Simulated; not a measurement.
# BClH5NSi: a spread of methods and bases

How do the results and run time of BClH5NSi respond when the settings are drawn wide?

Program: an electronic-structure code, Gaussian basis. Level of theory: the settings change from run to run. These are calculated values, not measurements.

### 1 The molecule

An earlier PBE0-D4 in a triple-zeta def2 set relaxation fixed the geometry.

SMILES `B[SiH](N)Cl`, 9 atoms, charge 0, spin multiplicity 1.

Atoms are counted from 1 here; the program's logs count them from 0.

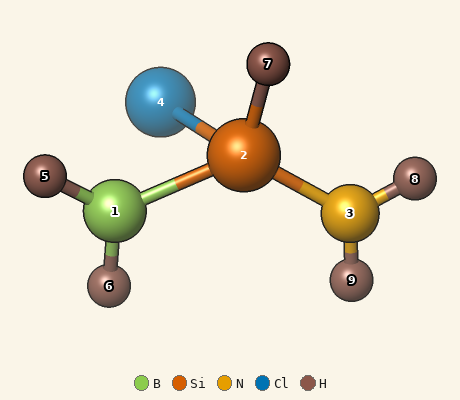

The structure; boron green, silicon orange, nitrogen amber, chlorine blue, hydrogen brown; atoms are numbered from 1 in the order of the file.

### 2 wB97X/x2c-TZVPPall

Options: charge -1, multiplicity 2, restricted open-shell orbitals, high accuracy.

in.yaml reads:

```yaml
crystal:
  periodic: [false, false, false]
  atoms:
    - {symbol: B, position_ang: [-0.691037, 1.204871, -0.772386]}
    - {symbol: Si, position_ang: [0.579938, -0.116153, -0.140974]}
    - {symbol: N, position_ang: [0.549172, -0.816606, 1.395195]}
    - {symbol: Cl, position_ang: [-0.974536, -0.812512, -1.558068]}
    - {symbol: H, position_ang: [-0.436236, 1.876984, -1.723143]}
    - {symbol: H, position_ang: [-1.663459, 1.411558, -0.110207]}
    - {symbol: H, position_ang: [1.844537, -0.526787, -0.788315]}
    - {symbol: H, position_ang: [1.069029, -1.645662, 1.629496]}
    - {symbol: H, position_ang: [-0.188908, -0.621992, 2.051303]}
basis:
  gaussian: {orbitals: x2c-TZVPPall}
total_charge: -1
magnetization: {spin_polarized: false, initial_magnetization: 1}
hamiltonian: {xc: {name: wB97X}}
accuracy: high
output: {forces: true}
```

On the command line:

```console
dft run in.yaml --threads 2 --pin off --events-out ev --progress --plain --max-ram 4352MiB
```

The program printed, cut to the lines that bear on the results:

```text
Functional definition: wB97X
  name "wB97X"
  cite "Chai & Head-Gordon, J. Chem. Phys. 128, 084106 (2008) doi:10.1063/1.2834918"
  cite "Becke, J. Chem. Phys. 107, 8554 (1997) doi:10.1063/1.475007"
[...]
  # The coefficients of nought are those of the uniform gas.
[...]
      + exact_x_lr(omega)
[...]
      + integral(e_c_pw_opposite_spin*poly(b97_u_opposite, 1, cos1, cos2, cos3, cos4))
3698 factors; integrals over basis functions are off by at most 4.2e-8 eV
483 factors; integrals over basis functions are off by at most 1.9e-9 eV
[...]
mean field -22704.85471272 eV, -834.3880207894 hartree, gradient 7.3e-8 eV, S^2 0.750000; 4 other end points of the search recorded, 0 dependent functions left out
[...]
reference -22704.85471037 eV, -834.3880207029 hartree; 25, 24 occupied and 191, 192 virtual orbitals, 3698 factors
Total energy: -22704.85471037 eV, -834.3880207029 hartree
Relativity: scalar
Atom 0 at    -0.691037     1.204871    -0.772386 Å, force     1.401241     1.567057     1.521457 eV/Å
Atom 1 at     0.579938    -0.116153    -0.140974 Å, force     0.200476     3.173327    -0.361057 eV/Å
Atom 2 at     0.549172    -0.816606     1.395195 Å, force    -0.022612    -1.058808     1.013280 eV/Å
Atom 3 at    -0.974536    -0.812512    -1.558068 Å, force    -1.337480    -3.509938    -1.884419 eV/Å
Atom 4 at    -0.436236     1.876984    -1.723143 Å, force     0.010653     0.069124    -0.200409 eV/Å
Atom 5 at    -1.663459     1.411558    -0.110207 Å, force    -0.187481     0.094239     0.142947 eV/Å
Atom 6 at     1.844537    -0.526787    -0.788315 Å, force     0.014222    -0.369183    -0.079156 eV/Å
Atom 7 at     1.069029    -1.645662     1.629496 Å, force    -0.175403     0.019553    -0.015766 eV/Å
Atom 8 at    -0.188908    -0.621992     2.051303 Å, force     0.096383     0.014629    -0.136877 eV/Å
Dipole moment:     0.136606    -1.121414     0.437285 e Å
```

Wall time 1.7 min (2 threads of AMD EPYC 9B14, shared host); peak memory 2.1 GiB.

Largest force 4.202 eV/Å.

### 3 revPBE0/cc-pVTZ

Options: charge +1, multiplicity 2, D3(BJ) dispersion.

in.yaml: that of step 2 with these lines changed.

```diff
@@ -13,7 +13,5 @@
 basis:
-  gaussian: {orbitals: x2c-TZVPPall}
-total_charge: -1
-magnetization: {spin_polarized: false, initial_magnetization: 1}
-hamiltonian: {xc: {name: wB97X}}
-accuracy: high
-output: {forces: true}
+  gaussian: {orbitals: cc-pVTZ}
+total_charge: 1
+magnetization: {spin_polarized: true, initial_magnetization: 1}
+hamiltonian: {xc: {name: revPBE0}, dispersion: d3bj}
```

Same command.

The program printed, cut to the lines that bear on the results:

```text
Functional definition: revPBE0
  name "revPBE0"
  cite "Zhang & Yang, Phys. Rev. Lett. 80, 890 (1998) doi:10.1103/PhysRevLett.80.890"
  cite "Adamo & Barone, J. Chem. Phys. 110, 6158 (1999) doi:10.1063/1.478522"
  cite "Perdew, Burke & Ernzerhof, Phys. Rev. Lett. 77, 3865 (1996) doi:10.1103/PhysRevLett.77.3865"
[...]
1273 factors; their error is unknown
[...]
mean field -22636.89967532 eV, -831.8907192264 hartree, gradient 3.3e-5 eV, S^2 0.759621; 4 other end points of the search recorded, 0 dependent functions left out
reference -22636.89971336 eV, -831.8907206243 hartree; 24, 23 occupied and 174, 175 virtual orbitals, 1273 factors
Total energy: -22637.34026333 eV, -831.9069105369 hartree
```

It took 7.5 s on 2 threads of AMD EPYC 9B14, shared host; peak memory 0.6 GiB.

⟨S²⟩ 0.760.

### 4 B3LYP5/def2-TZVPD

This run has high accuracy.

in.yaml: that of step 3 with these lines changed.

```diff
@@ -13,5 +13,5 @@
 basis:
-  gaussian: {orbitals: cc-pVTZ}
-total_charge: 1
-magnetization: {spin_polarized: true, initial_magnetization: 1}
-hamiltonian: {xc: {name: revPBE0}, dispersion: d3bj}
+  gaussian: {orbitals: def2-TZVPD}
+hamiltonian: {xc: {name: B3LYP5}}
+accuracy: high
+output: {forces: true}
```

Same command.

The program printed, cut to the lines that bear on the results:

```text
Functional definition: B3LYP5
  name "B3LYP5"
  cite "Stephens, Devlin, Chabalowski & Frisch, J. Phys. Chem. 98, 11623 (1994) doi:10.1021/j100096a001"
  cite "Becke, Phys. Rev. A 38, 3098 (1988) doi:10.1103/PhysRevA.38.3098"
  cite "Lee, Yang & Parr, Phys. Rev. B 37, 785 (1988) doi:10.1103/PhysRevB.37.785"
  cite "Vosko, Wilk & Nusair, Can. J. Phys. 58, 1200 (1980) doi:10.1139/p80-159"
[...]
3434 factors; integrals over basis functions are off by at most 3.9e-9 eV
[...]
mean field -22647.07590106 eV, -832.2646886246 hartree, gradient 7.4e-8 eV, S^2 0.000000; 0 other end points of the search recorded, 0 dependent functions left out
[...]
reference -22647.07594684 eV, -832.2646903070 hartree; 24, 24 occupied and 184, 184 virtual orbitals, 3434 factors
Total energy: -22647.07594684 eV, -832.2646903070 hartree
Atom 0 at    -0.691037     1.204871    -0.772386 Å, force    -0.035954     0.327247     0.059741 eV/Å
Atom 1 at     0.579938    -0.116153    -0.140974 Å, force     0.240009     0.108176    -0.088330 eV/Å
Atom 2 at     0.549172    -0.816606     1.395195 Å, force     0.007663    -0.023663     0.082779 eV/Å
Atom 3 at    -0.974536    -0.812512    -1.558068 Å, force    -0.205932    -0.342658    -0.258845 eV/Å
Atom 4 at    -0.436236     1.876984    -1.723143 Å, force    -0.032988    -0.037161     0.095652 eV/Å
Atom 5 at    -1.663459     1.411558    -0.110207 Å, force     0.086476     0.010038    -0.062827 eV/Å
Atom 6 at     1.844537    -0.526787    -0.788315 Å, force    -0.055304     0.026883     0.044407 eV/Å
Atom 7 at     1.069029    -1.645662     1.629496 Å, force     0.035779    -0.059345     0.053524 eV/Å
Atom 8 at    -0.188908    -0.621992     2.051303 Å, force    -0.039749    -0.009517     0.073899 eV/Å
Dipole moment:     0.297104    -0.261205     0.500089 e Å
```

Run time: 18 s. Hardware: 2 threads of AMD EPYC 9B14, shared host; peak memory 1.2 GiB.

Largest force 0.476 eV/Å, dipole 3.06 D.

### 5 PBE0-DH/aug-pcseg-2

Set apart from the defaults: a point charge of -1.00 e beside it.

in.yaml: that of step 4 with these lines changed.

```diff
@@ -13,5 +13,3 @@
 basis:
-  gaussian: {orbitals: def2-TZVPD}
-hamiltonian: {xc: {name: B3LYP5}}
-accuracy: high
-output: {forces: true}
+  gaussian: {orbitals: aug-pcseg-2, point_charges: [{charge: -1.00, position_ang: [4.946, -0.987, -0.160]}]}
+hamiltonian: {xc: {name: PBE0-DH}}
```

Same command.

The program printed, cut to the lines that bear on the results:

```text
Functional definition: PBE0-DH
  name "PBE0-DH"
  cite "Brémond & Adamo, J. Chem. Phys. 135, 024106 (2011) doi:10.1063/1.3604569"
  cite "Perdew, Burke & Ernzerhof, Phys. Rev. Lett. 77, 3865 (1996) doi:10.1103/PhysRevLett.77.3865"
[...]
1884 factors; integrals over basis functions are off by at most 7.5e-4 eV
[...]
mean field -22637.57187219 eV, -831.9154220055 hartree, gradient 7.7e-6 eV, S^2 0.000000; 0 other end points of the search recorded, 0 dependent functions left out
12 core orbitals not correlated: weight in the atoms' cores, before any rotation towards them, 1.000 or more for the frozen orbitals, at most 0.000 for the correlated occupied ones
reference -22637.57190691 eV, -831.9154232818 hartree; 12, 12 occupied and 283, 283 virtual orbitals, 1884 factors
second order -21.28956704 eV of doubles, -0.00000000 eV of singles
Total energy: -22640.23310279 eV, -832.0132204265 hartree
```

Wall time 12 s (2 threads of AMD EPYC 9B14, shared host); peak memory 1.2 GiB.

### 6 wB97X/cc-pVTZ

Options: charge +1, multiplicity 2, coordinates scaled by 1.25, the search for lower states set to off.

in.yaml reads:

```yaml
crystal:
  periodic: [false, false, false]
  atoms:
    - {symbol: B, position_ang: [-0.863796, 1.506089, -0.965483]}
    - {symbol: Si, position_ang: [0.724922, -0.145191, -0.176217]}
    - {symbol: N, position_ang: [0.686465, -1.020758, 1.743993]}
    - {symbol: Cl, position_ang: [-1.218171, -1.015640, -1.947585]}
    - {symbol: H, position_ang: [-0.545295, 2.346230, -2.153929]}
    - {symbol: H, position_ang: [-2.079324, 1.764448, -0.137759]}
    - {symbol: H, position_ang: [2.305672, -0.658484, -0.985393]}
    - {symbol: H, position_ang: [1.336286, -2.057078, 2.036869]}
    - {symbol: H, position_ang: [-0.236135, -0.777490, 2.564128]}
basis:
  gaussian: {orbitals: cc-pVTZ}
total_charge: 1
magnetization: {spin_polarized: true, initial_magnetization: 1}
hamiltonian: {xc: {name: wB97X}}
scf: {lower_state_search: off}
output: {forces: true}
```

The command is unchanged.

The program printed, cut to the lines that bear on the results:

```text
Functional definition: wB97X
  name "wB97X"
  cite "Chai & Head-Gordon, J. Chem. Phys. 128, 084106 (2008) doi:10.1063/1.2834918"
  cite "Becke, J. Chem. Phys. 107, 8554 (1997) doi:10.1063/1.475007"
[...]
  # The coefficients of nought are those of the uniform gas.
[...]
      + exact_x_lr(omega)
[...]
      + integral(e_c_pw_opposite_spin*poly(b97_u_opposite, 1, cos1, cos2, cos3, cos4))
[...]
1256 factors; their error is unknown
265 factors; integrals over basis functions are off by at most 3.4e-5 eV
[...]
mean field -22633.32063784 eV, -831.7591920247 hartree, gradient 2.6e-6 eV, S^2 0.781919; 0 other end points of the search recorded, 0 dependent functions left out
[...]
reference -22633.32060003 eV, -831.7591906355 hartree; 24, 23 occupied and 174, 175 virtual orbitals, 1256 factors
Total energy: -22633.32060003 eV, -831.7591906355 hartree
Atom 0 at    -0.863796     1.506089    -0.965483 Å, force    -1.749728     1.276066    -0.436632 eV/Å
Atom 1 at     0.724922    -0.145191    -0.176217 Å, force    -0.098349    -0.093387    -2.456782 eV/Å
Atom 2 at     0.686465    -1.020758     1.743993 Å, force    -1.381771    -2.698378     2.025771 eV/Å
Atom 3 at    -1.218171    -1.015640    -1.947585 Å, force     1.839692     1.237128     2.059823 eV/Å
Atom 4 at    -0.545295     2.346230    -2.153929 Å, force    -0.393926    -2.505576     3.132596 eV/Å
Atom 5 at    -2.079324     1.764448    -0.137759 Å, force     3.355676    -0.978220    -1.989723 eV/Å
Atom 6 at     2.305672    -0.658484    -0.985393 Å, force    -2.814963     0.580308     1.726815 eV/Å
Atom 7 at     1.336286    -2.057078     2.036869 Å, force    -2.554535     4.207375    -0.914684 eV/Å
Atom 8 at    -0.236135    -0.777490     2.564128 Å, force     3.797906    -1.025316    -3.147183 eV/Å
Dipole moment:     0.939976     0.073728     1.784225 e Å
Checks for a lower state left out: stability, starts, cluster_reference, orbital_swaps, neighbouring_geometries, increment
```

It took 10 s on 2 threads of AMD EPYC 9B14, shared host; peak memory 0.63 GiB.

Largest force 5.038 eV/Å, ⟨S²⟩ 0.782.

[end of part 1 of 2]
